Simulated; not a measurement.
# CH4Si (singlet): trial inputs and their diagnosis at a displaced geometry (v1)

3 inputs are run for CH4Si (singlet) as typed; the log has to tell whether the result can be used and what must change.

The runs use an electronic-structure code, Gaussian basis; the settings change from run to run.

19 further runs of the same task are left out: 7 that didn't finish, 12 set aside as unsound or not needed.

**1. The geometry**

The geometry is a PBE0/def2-TZVP stationary point (not a proven minimum) with its atoms shifted at random (size 0.040 Å).

6 atoms, charge 0, spin multiplicity 1.

Atoms are counted from 1 here; the program's logs count them from 0.

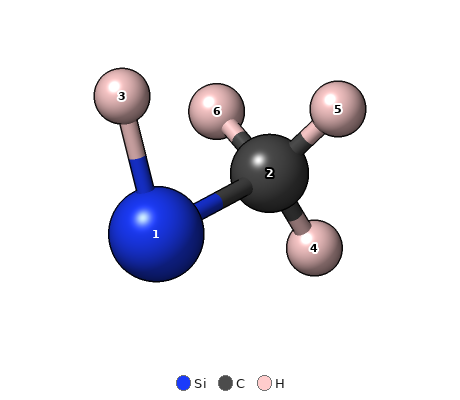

The structure; silicon blue, carbon dark grey, hydrogen pink; atoms are numbered from 1 in the order of the file.

**2. Input 1**

in.yaml

```yaml
crystal:
  periodic: [false, false, false]
  atoms:
    - {symbol: Si, position_ang: [0.001823, -0.039456, 0.356119]}
    - {symbol: C, position_ang: [0.001382, 0.014285, -0.649467]}
    - {symbol: H, position_ang: [0.026764, 0.786033, 0.437484]}
    - {symbol: H, position_ang: [-0.027625, -0.500299, -0.921230]}
    - {symbol: H, position_ang: [0.412231, 0.325172, -0.859908]}
    - {symbol: H, position_ang: [-0.478626, 0.318282, -0.840230]}
basis:
  gaussian: {orbitals: def2-SVPD}
magnetization: {spin_polarized: false}
hamiltonian: {xc: hf}
accuracy: high
output: {orbitals: {seedname: orbitals}}
```

Command:

```
dft run in.yaml --threads 1 --pin off --events-out ev --progress --plain --max-ram 2393MiB
```

Log:

```text
Functional definition: HF
  name "HF"
  cite "Fock, Z. Phys. 61, 126 (1930) doi:10.1007/BF01340294"
  parent pbe
  exchange = exact_x
  correlation = 0
1285 factors; integrals over basis functions are off by at most 3.8e-9 eV
mean field evaluation 1: about -8849.3753 eV, gradient 7.2e1 eV
mean field evaluation 2: about -8849.4023 eV, gradient 7.2e1 eV
mean field evaluation 4: about -8857.9427 eV, gradient 2.8e0 eV
mean field evaluation 8: about -8857.9805 eV, gradient 4.5e-2 eV
mean field -8857.98048619 eV, -325.5247787128 hartree, gradient 8.0e-8 eV, S^2 0.000000; 0 other end points of the search recorded, 0 dependent functions left out
reference -8857.98048619 eV, -325.5247787128 hartree; 12, 12 occupied and 64, 64 virtual orbitals, 1285 factors
Total energy: -8857.98048619 eV, -325.5247787128 hartree
```

It took 1.7 s on 1 thread of Arm Neoverse V1, shared host.

**Diagnosis.** The run converged, which proves nothing about the input. The coordinates are scaled by the bohr-ångström factor. The shortest distance is 0.56 Å, against 1.05 Å in the geometry of step 1. Its energy belongs to another geometry. Cure: restore the coordinates in ångström.

**3. Input 2**

in.yaml

```yaml
crystal:
  periodic: [false, false, false]
  atoms:
    - {symbol: Si, position_ang: [0.003444, -0.074558, 0.672938]}
    - {symbol: C, position_ang: [0.002611, 0.026994, -1.227262]}
    - {symbol: H, position_ang: [0.050575, 1.485323, 0.826690]}
    - {symbol: H, position_ang: [-0.052202, -0.945388, -1.740798]}
    - {symbol: H, position_ang: [0.778970, 0.614459, -1.624921]}
    - {symbol: H, position_ang: [-0.904433, 0.601440, -1.587737]}
basis:
  gaussian: {orbitals: cc-pVDZ}
correlation: {method: fic_mrcisd_q, electrons: outside_noble_gas, active_space: {window: {electrons: 40, orbitals: 30}}}
```

The command is unchanged.

Log:

```text
Functional definition: HF
  name "HF"
  cite "Fock, Z. Phys. 61, 126 (1930) doi:10.1007/BF01340294"
  parent pbe
  exchange = exact_x
  correlation = 0
488 factors; integrals over basis functions are off by at most 1.1e-3 eV
mean field evaluation 1: about -8952.8295 eV, gradient 2.1e1 eV
mean field evaluation 2: about -8952.8312 eV, gradient 2.1e1 eV
mean field evaluation 4: about -8954.2172 eV, gradient 2.0e0 eV
mean field evaluation 8: about -8954.2402 eV, gradient 6.3e-4 eV
mean field -8954.24015193 eV, -329.0622561816 hartree, gradient 8.8e-7 eV, S^2 0.000000; 0 other end points of the search recorded, 0 dependent functions left out; unrestricted orbitals would lower it
reference -8954.24015193 eV, -329.0622561816 hartree; 12, 12 occupied and 40, 40 virtual orbitals, 488 factors
Error: 40 electrons in 30 orbitals form no window around the highest filled level of the reference
```

It took 0.33 s on 1 thread of Arm Neoverse V1, shared host.

What is wrong: The run stopped with an error. The active window can't be built from these electrons and orbitals. Cure: choose counts that fit the spin, the electrons and the basis.

**4. Input 3**

in.yaml

```yaml
crystal:
  periodic: [false, false, false]
  atoms:
    - {symbol: Si, position_ang: [0.003444, -0.074558, 0.672938]}
    - {symbol: C, position_ang: [0.002611, 0.026994, -1.227262]}
    - {symbol: H, position_ang: [0.050575, 1.485323, 0.826690]}
    - {symbol: H, position_ang: [-0.052202, -0.945388, -1.740798]}
    - {symbol: H, position_ang: [0.778970, 0.614459, -1.624921]}
    - {symbol: H, position_ang: [-0.904433, 0.601440, -1.587737]}
basis:
  gaussian: {orbitals: 6-31G}
correlation: {method: sc_nevpt2, electrons: valence, active_space: {window: {electrons: 2, orbitals: 2}, states: [{multiplicity: 1, weights: [1, 1]}], root: 2}}
accuracy: high
scf: {lower_state_search: off}
```

Launched as before.

Log:

```text
Error: the active space averages no state 2, counted from zero
```

Run time: 0.03 s. Hardware: 1 thread of Arm Neoverse V1, shared host.

Diagnosis: The run was refused. The root asked for lies beyond the states averaged. Cure: average more states or name a lower root.

**5. Summary**

```tsv
input	level	ended	cause	time
1	HF/def2-SVPD	converged	the coordinates are scaled by the bohr-ångström factor	1.7 s
2	MRCISD+Q(40,30)/cc-pVDZ	stopped by an error	the active window can't be built from these electrons and orbitals	0.33 s
3	NEVPT2(2,2)/6-31G	refused	the root asked for lies beyond the states averaged	0.03 s
```

1 converged, 1 stopped by an error, 1 refused. The input that converges on a wrong geometry or spin is the dangerous one: no error points at it, so geometry and ⟨S²⟩ have to be checked.
